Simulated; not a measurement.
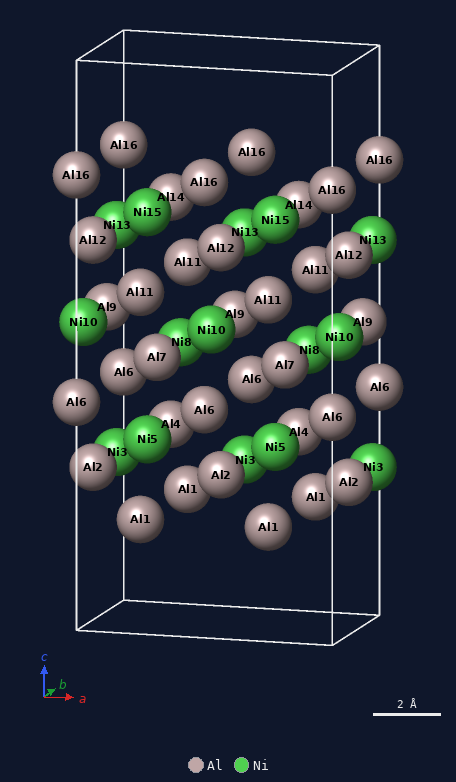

The input geometry (spheres-only view of the 2 × 1 repeat of the cell, with the vacuum cut short, seen slightly off an axis; atoms are numbered from 1 in the order of the input). An atom can appear more than once, as a periodic image.

**Al₅Ni₃: geometry relaxation (part 1 of 3)**

The run: geometry relaxation of Al₅Ni₃ (slab, 16 atoms in the cell). Method and program: DFT PBEsol, scalar-relativistic, plane waves, PAW, no spin polarisation.

The structure derives from a Materials Project entry. It belongs to a series of runs on one base structure; here: (1 0 0) slab, atoms relaxed. Figures and captions count atoms from 1; the log counts them from 0 in places.

**What the program printed**
```
Engine: dft, x86_64-unknown-linux-gnu
Pseudopotentials: kind: paw
Pseudopotential: Al, paw, valence charge 3, recommended cutoff 420 eV (normal), Al.paw
Pseudopotential: Ni, paw, valence charge 18, recommended cutoff 420 eV (normal), Ni.paw
Functional definition: PBEsol
  exchange = pbesol_x
  correlation = pbesol_c
Crystal: 16 atoms, lattice volume = 494.118 Å³
Basis set: ecut = 420 eV, 9693 PW (Γ), exchange–correlation on 54×72×360 points (8 copies of the dense FFT grid, shifted against one another)
Bands: 85, of which v1, the nominal top of the filled ones, is band 69 counted from 1 (68 counted from 0)
Symmetry: 2 space group operations
k-points: 20 of 63 (time reversal used)
Non-local potential: Al, projectors of the file, l = 0: 2, l = 1: 2, l = 2: 1
Non-local potential: Ni, projectors of the file, l = 0: 3, l = 1: 2, l = 2: 3, l = 3: 1
PAW form: soft (Blöchl's): semilocal exchange-correlation on the pseudo side does not see the compensation charge
PAW frozen core: Al, regenerated for the run's functional, and the local potential with it (the file was generated under x = pbe(κ = 0.804, μ = 0.2195149727645171), c = pbe(β = 0.06672455060314922))
PAW frozen core: Ni, regenerated for the run's functional, and the local potential with it (the file was generated under x = pbe(κ = 0.804, μ = 0.2195149727645171), c = pbe(β = 0.06672455060314922))
PAW one-centre angular grid: Al, 110 points (default); XC on 64 Gauss nodes
PAW one-centre angular grid: Ni, 590 points (default); XC on 64 Gauss nodes
Initial density: superposition of atomic densities (neutral atoms: chi_scale 0, normalization atom), corrected by the library's trained network
Initial wavefunctions: pseudopotential atomic-orbital guess
Functional: x = pbesol(κ = 0.804, μ = 0.12345679012345678), c = pbesol(β = 0.046)
SCF iter   1: F=—  HF=-40080.506673 eV  |F-HF|=—  |Δ(HF+E_count)|=         —  Δρ=1.13e-2  dr2=5.15e-1  ethr=1.77e-3  p=0.000 e·Å  D=1.24e-13 V/Å  ΔV_dip=-0.00 eV  dr2_dipole=2.35e-7  V_vac-E_F(+/−)=4.16/4.16 eV  ⟨swp⟩=9.8  Hψ=8506  notcnv=0  defer=26
efield: sawtooth ramp at fractional position 0.9800 (placed from the atoms, in the widest stretch of the axis that holds none; the zero of the levels goes with the place), width 0.0400; the density the first Hamiltonian is built on has a dipole p = 0.000 e·Å; the dipole correction subtracts the counter field D = 1.24e-13 V/Å, which shifts the + side's vacuum level by -0.00 eV against the − side's; the planar-averaged density in the ramp window peaks in size at 2.3e-5 e/Å³
preconditioner: auto → LDOS  [metal: Δε(μ)=0.063 eV  Ē_g=5.843 eV  σ=0.100 eV  W_gap=0.31  n_scr=100 (ndim 8)  ℏωp=15.8 eV  f_vac=0.481  D(μ)=4.33/eV (n_scr^D=10)  β→1.0]
SCF iter   2: F=—  HF=-40080.753545 eV  |F-HF|=—  |Δ(HF+E_count)|=   2.47e-1  Δρ=2.79e-2  dr2=2.39e0  ethr=3.73e-4  p=0.000 e·Å  D=3.38e-6 V/Å  ΔV_dip=-0.00 eV  dr2_dipole=5.20e-7  V_vac-E_F(+/−)=4.06/4.06 eV  ⟨swp⟩=2.4  Hψ=3462  notcnv=0  defer=196  recentre
SCF iter   3: F=—  HF=-40080.454192 eV  |F-HF|=—  |Δ(HF+E_count)|=   2.99e-1  Δρ=4.10e-3  dr2=8.21e-2  ethr=3.73e-4  p=0.000 e·Å  D=3.26e-7 V/Å  ΔV_dip=-0.00 eV  dr2_dipole=5.20e-8  V_vac-E_F(+/−)=4.12/4.12 eV  ⟨swp⟩=2.2  Hψ=2894  notcnv=0  defer=196
SCF iter   4: F=—  HF=-40080.445361 eV  |F-HF|=—  |Δ(HF+E_count)|=   8.83e-3  Δρ=7.53e-4  dr2=2.03e-3  ethr=5.95e-5  p=-0.000 e·Å  D=-1.63e-6 V/Å  ΔV_dip=0.00 eV  dr2_dipole=2.01e-8  V_vac-E_F(+/−)=4.10/4.10 eV  ⟨swp⟩=2.0  Hψ=2732  notcnv=0  defer=195
SCF iter   5: F=—  HF=-40080.445400 eV  |F-HF|=—  |Δ(HF+E_count)|=   3.96e-5  Δρ=5.41e-4  dr2=9.78e-4  ethr=1.47e-6  p=0.000 e·Å  D=1.13e-7 V/Å  ΔV_dip=-0.00 eV  dr2_dipole=2.59e-8  V_vac-E_F(+/−)=4.10/4.10 eV  ⟨swp⟩=2.5  Hψ=2804  notcnv=0  defer=195
SCF iter   6: F=—  HF=-40080.445352 eV  |F-HF|=—  |Δ(HF+E_count)|=   4.81e-5  Δρ=1.01e-4  dr2=4.76e-5  ethr=7.09e-7  p=-0.000 e·Å  D=-1.15e-6 V/Å  ΔV_dip=0.00 eV  dr2_dipole=1.26e-10  V_vac-E_F(+/−)=4.11/4.11 eV  ⟨swp⟩=2.0  Hψ=2118  notcnv=0  defer=195
SCF iter   7: F=—  HF=-40080.445375 eV  |F-HF|=—  |Δ(HF+E_count)|=   2.28e-5  Δρ=6.01e-5  dr2=1.29e-5  ethr=7.25e-9  p=-0.000 e·Å  D=-1.27e-7 V/Å  ΔV_dip=0.00 eV  dr2_dipole=4.07e-12  V_vac-E_F(+/−)=4.11/4.11 eV  ⟨swp⟩=27.1  Hψ=20703  notcnv=0
SCF iter   8: F=-40080.445376 eV  HF=-40080.445376 eV  |F-HF|=4.77e-7  |Δ(HF+E_count)|=   1.09e-6  Δρ=2.16e-5  dr2=1.76e-6  ethr=7.25e-9  p=-0.000 e·Å  D=-1.55e-7 V/Å  ΔV_dip=0.00 eV  dr2_dipole=4.89e-10  V_vac-E_F(+/−)=4.11/4.11 eV  ⟨swp⟩=15.6  Hψ=17274  notcnv=0
SCF 1 converged in 8 iterations: F = -40080.445376 eV  dr2 = 1.76e-6
  greatest PAW one-centre occupation: 1.001 electrons in one spin orbital (limit 2), on the Ni atom at site 9 (counted from 0), in its partial waves of l = 1
relax step   1: F+E_penalty+E_count = -40080.44537551 eV  Δ(F+E_penalty+E_count) = +0.000e0 eV  max|allowed force component| = 6.593e-1 eV/Å  Δτ_max = 0.0000 Å  (8 SCF iters, dr2 threshold 1.00e-5 eV, accepted)
Initial density: handed on by an earlier stage of this run
Initial wavefunctions: those handed on with the density
iter 1 solved again at ethr=4.88e-5 eV; its pass at ethr=3.10e-3 eV (dr2=6.73e-2 eV) is discarded
SCF iter   1: F=—  HF=-40080.622496 eV  |F-HF|=—  |Δ(HF+E_count)|=         —  Δρ=2.06e-3  dr2=6.81e-2  ethr=4.88e-5  p=-0.000 e·Å  D=-1.55e-7 V/Å  ΔV_dip=0.00 eV  dr2_dipole=5.28e-10  V_vac-E_F(+/−)=4.10/4.10 eV  ⟨swp⟩=2.0  Hψ=6281  notcnv=0  defer=193
efield: sawtooth ramp at fractional position 0.9800 (handed on by an earlier solve), width 0.0400; the density the first Hamiltonian is built on has a dipole p = -0.000 e·Å; the dipole correction subtracts the counter field D = -1.55e-7 V/Å, which shifts the + side's vacuum level by +0.00 eV against the − side's; the planar-averaged density in the ramp window peaks in size at 5.8e-6 e/Å³
preconditioner: auto → LDOS  [metal: Δε(μ)=0.046 eV  Ē_g=5.905 eV  σ=0.100 eV  W_gap=0.25  n_scr=100 (ndim 8)  ℏωp=15.8 eV  f_vac=0.485  D(μ)=4.23/eV (n_scr^D=10)  β→1.0]
SCF iter   2: F=—  HF=-40080.620522 eV  |F-HF|=—  |Δ(HF+E_count)|=   1.97e-3  Δρ=3.38e-3  dr2=5.12e-2  ethr=4.88e-5  p=-0.000 e·Å  D=-6.13e-6 V/Å  ΔV_dip=0.00 eV  dr2_dipole=2.58e-10  V_vac-E_F(+/−)=4.01/4.01 eV  ⟨swp⟩=2.0  Hψ=2488  notcnv=0  defer=193
SCF iter   3: F=—  HF=-40080.614622 eV  |F-HF|=—  |Δ(HF+E_count)|=   5.90e-3  Δρ=2.64e-3  dr2=2.29e-2  ethr=3.71e-5  p=0.000 e·Å  D=2.61e-6 V/Å  ΔV_dip=-0.00 eV  dr2_dipole=1.17e-10  V_vac-E_F(+/−)=4.04/4.04 eV  ⟨swp⟩=2.0  Hψ=2423  notcnv=0  defer=193
SCF iter   4: F=—  HF=-40080.612570 eV  |F-HF|=—  |Δ(HF+E_count)|=   2.05e-3  Δρ=6.46e-4  dr2=1.49e-3  ethr=1.66e-5  p=0.000 e·Å  D=1.13e-6 V/Å  ΔV_dip=-0.00 eV  dr2_dipole=1.20e-9  V_vac-E_F(+/−)=4.04/4.04 eV  ⟨swp⟩=1.2  Hψ=1716  notcnv=0  defer=193
SCF iter   5: F=—  HF=-40080.612480 eV  |F-HF|=—  |Δ(HF+E_count)|=   9.07e-5  Δρ=2.21e-4  dr2=1.54e-4  ethr=1.08e-6  p=0.000 e·Å  D=8.51e-7 V/Å  ΔV_dip=-0.00 eV  dr2_dipole=2.65e-10  V_vac-E_F(+/−)=4.04/4.04 eV  ⟨swp⟩=2.0  Hψ=2294  notcnv=0  defer=193
SCF iter   6: F=-40080.612477 eV  HF=-40080.612471 eV  |F-HF|=6.21e-6  |Δ(HF+E_count)|=   8.73e-6  Δρ=2.08e-5  dr2=3.00e-6  ethr=1.97e-8  p=0.000 e·Å  D=2.99e-7 V/Å  ΔV_dip=-0.00 eV  dr2_dipole=2.17e-11  V_vac-E_F(+/−)=4.04/4.04 eV  ⟨swp⟩=23.0  Hψ=19352  notcnv=0
SCF 2 converged in 6 iterations: F = -40080.612477 eV  dr2 = 3.00e-6
  Residual-converged pass: ⟨swp⟩=1.0  Hψ=1780  notcnv=0  max |occ|·‖R‖ = 7.1e-9 eV (tolerance 1.0e-8 eV)  dr2=3.00e-6  dr2_onsite=2.40e-7  max |Δocc| = 1.7e-11
  greatest PAW one-centre occupation: 1.001 electrons in one spin orbital (limit 2), on the Ni atom at site 7 (counted from 0), in its partial waves of l = 1
relax step   2: F+E_penalty+E_count = -40080.61247723 eV  Δ(F+E_penalty+E_count) = -1.671e-1 eV  max|allowed force component| = 3.626e-1 eV/Å  Δτ_max = 0.1253 Å  (6 SCF iters, dr2 threshold 2.72e-5 eV, accepted)
SCF iter   1: F=—  HF=-40080.723258 eV  |F-HF|=—  |Δ(HF+E_count)|=         —  Δρ=2.72e-3  dr2=5.59e-2  ethr=8.24e-4  p=0.000 e·Å  D=2.99e-7 V/Å  ΔV_dip=-0.00 eV  dr2_dipole=1.18e-9  V_vac-E_F(+/−)=4.04/4.04 eV  ⟨swp⟩=4.2  Hψ=3856  notcnv=0  defer=186
efield: sawtooth ramp at fractional position 0.9800 (handed on by an earlier solve), width 0.0400; the density the first Hamiltonian is built on has a dipole p = 0.000 e·Å; the dipole correction subtracts the counter field D = 2.99e-7 V/Å, which shifts the + side's vacuum level by -0.00 eV against the − side's; the planar-averaged density in the ramp window peaks in size at 6.5e-6 e/Å³
preconditioner: auto → LDOS  [metal: Δε(μ)=0.025 eV  Ē_g=5.931 eV  σ=0.100 eV  W_gap=0.14  n_scr=100 (ndim 8)  ℏωp=15.8 eV  f_vac=0.487  D(μ)=3.92/eV (n_scr^D=8)  β→1.0]
SCF iter   2: F=—  HF=-40080.715010 eV  |F-HF|=—  |Δ(HF+E_count)|=   8.25e-3  Δρ=2.11e-3  dr2=5.03e-2  ethr=4.05e-5  p=0.000 e·Å  D=9.70e-6 V/Å  ΔV_dip=-0.00 eV  dr2_dipole=1.71e-7  V_vac-E_F(+/−)=4.01/4.01 eV  ⟨swp⟩=3.0  Hψ=4004  notcnv=0  defer=193
SCF iter   3: F=—  HF=-40080.703341 eV  |F-HF|=—  |Δ(HF+E_count)|=   1.17e-2  Δρ=1.15e-3  dr2=5.07e-3  ethr=3.65e-5  p=-0.000 e·Å  D=-8.08e-6 V/Å  ΔV_dip=0.00 eV  dr2_dipole=4.59e-9  V_vac-E_F(+/−)=4.00/4.00 eV  ⟨swp⟩=2.0  Hψ=2456  notcnv=0  defer=193
SCF iter   4: F=—  HF=-40080.702866 eV  |F-HF|=—  |Δ(HF+E_count)|=   4.75e-4  Δρ=4.54e-4  dr2=7.00e-4  ethr=3.67e-6  p=0.000 e·Å  D=9.47e-7 V/Å  ΔV_dip=-0.00 eV  dr2_dipole=2.91e-11  V_vac-E_F(+/−)=4.01/4.01 eV  ⟨swp⟩=2.0  Hψ=2345  notcnv=0  defer=190
SCF iter   5: F=—  HF=-40080.702819 eV  |F-HF|=—  |Δ(HF+E_count)|=   4.69e-5  Δρ=1.12e-4  dr2=4.95e-5  ethr=5.07e-7  p=-0.000 e·Å  D=-1.79e-6 V/Å  ΔV_dip=0.00 eV  dr2_dipole=4.83e-11  V_vac-E_F(+/−)=4.01/4.01 eV  ⟨swp⟩=2.0  Hψ=2420  notcnv=0  defer=190
SCF iter   6: F=—  HF=-40080.702825 eV  |F-HF|=—  |Δ(HF+E_count)|=   5.48e-6  Δρ=6.04e-5  dr2=1.36e-5  ethr=3.59e-8  p=-0.000 e·Å  D=-9.85e-8 V/Å  ΔV_dip=0.00 eV  dr2_dipole=5.24e-11  V_vac-E_F(+/−)=4.01/4.01 eV  ⟨swp⟩=2.4  Hψ=2558  notcnv=0  defer=188
iter 7 did not close the SCF: its close was put off until two iterations running show no level that it waits for move by more than its bar (scf_convergence_deferred on its scf_iter line)
SCF iter   7: F=-40080.702826 eV  HF=-40080.702825 eV  |F-HF|=7.38e-7  |Δ(HF+E_count)|=   2.90e-7  Δρ=1.28e-5  dr2=7.53e-7  ethr=5.96e-9  p=-0.000 e·Å  D=-1.77e-7 V/Å  ΔV_dip=0.00 eV  dr2_dipole=2.70e-12  V_vac-E_F(+/−)=4.01/4.01 eV  ⟨swp⟩=24.5  Hψ=19160  notcnv=0
iter 8 did not close the SCF: its close was put off until two iterations running show no level that it waits for move by more than its bar (scf_convergence_deferred on its scf_iter line)
SCF iter   8: F=-40080.702826 eV  HF=-40080.702826 eV  |F-HF|=2.62e-7  |Δ(HF+E_count)|=   8.95e-7  Δρ=1.28e-5  dr2=6.04e-7  ethr=5.46e-10  p=-0.000 e·Å  D=-1.49e-7 V/Å  ΔV_dip=0.00 eV  dr2_dipole=1.30e-13  V_vac-E_F(+/−)=4.01/4.01 eV  ⟨swp⟩=12.1  Hψ=14209  notcnv=0
SCF iter   9: F=-40080.702826 eV  HF=-40080.702826 eV  |F-HF|=8.83e-8  |Δ(HF+E_count)|=   1.74e-7  Δρ=6.23e-6  dr2=1.44e-7  ethr=4.37e-10  p=-0.000 e·Å  D=-1.17e-8 V/Å  ΔV_dip=0.00 eV  dr2_dipole=8.55e-13  V_vac-E_F(+/−)=4.01/4.01 eV  ⟨swp⟩=10.7  Hψ=13935  notcnv=0
SCF 3 converged in 9 iterations: F = -40080.702826 eV  dr2 = 1.44e-7
  greatest PAW one-centre occupation: 1.001 electrons in one spin orbital (limit 2), on the Ni atom at site 4 (counted from 0), in its partial waves of l = 1
relax step   3: F+E_penalty+E_count = -40080.70282604 eV  Δ(F+E_penalty+E_count) = -9.035e-2 eV  max|allowed force component| = 1.333e-1 eV/Å  Δτ_max = 0.1491 Å  (9 SCF iters, dr2 threshold 8.22e-6 eV, accepted)
```

Timing: the PBEsol relaxation behind this (16 atoms in its input) took 2.2 min (wall time) on 2 threads of AMD EPYC 9R45 (Zen 5), with a peak memory of 1.3 GiB. The command was `dft run input.yaml --threads 2 --pin off --max-ram 5120MiB --backend cpu --events-out ev --progress --plain --runs-dir out`. The host was shared with other jobs. The program was a development build.
